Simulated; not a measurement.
# Nb on the Si site in Si₃N₄: how the atoms around it move

Nb on the Si site in Si₃N₄, a crystal with space group P6₃/m: neutral, in a supercell of 126 atoms whose total spin moment was set to 1 μB. The atoms were relaxed with PBEsol.

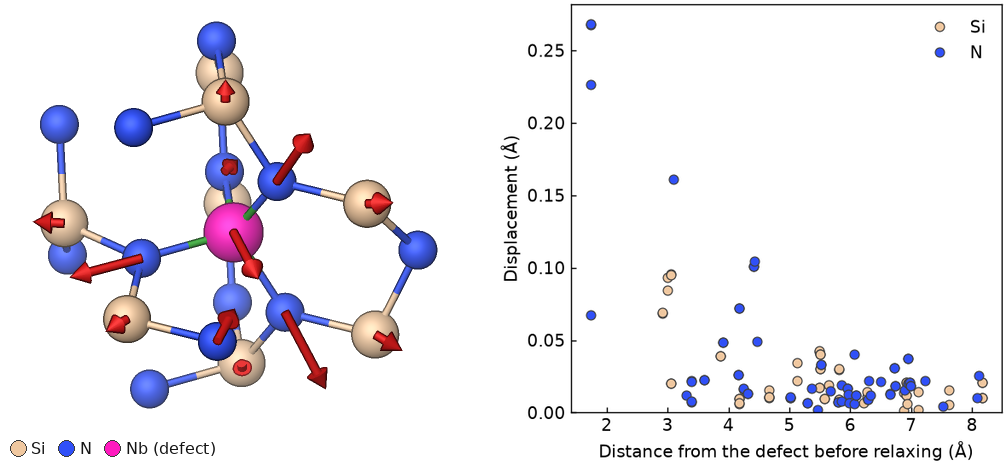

Left: the surroundings of the defect before relaxing, with arrows 6 times as long as the displacements. Right: how far each other atom moves.

The nearest neighbours of the Nb atom are four N. Their distance from it grows from 1.74 to 1.96 Å on average. They don't all do so alike: afterwards they lie between 1.92 and 2.02 Å away. Nb itself leaves the site's centre by 0.24 Å. The largest displacement of another atom is 0.27 Å; beyond 4.4 Å, half the shortest distance between a defect and its periodic image, no atom moves by more than 0.11 Å.

Run time: 7.1 min on 4 threads of Arm Neoverse V1, shared host (relaxation of atoms, PBEsol, spin-polarised, NbSi53N72, 126 atoms, k-mesh 1×1×1, cutoff 420 eV).
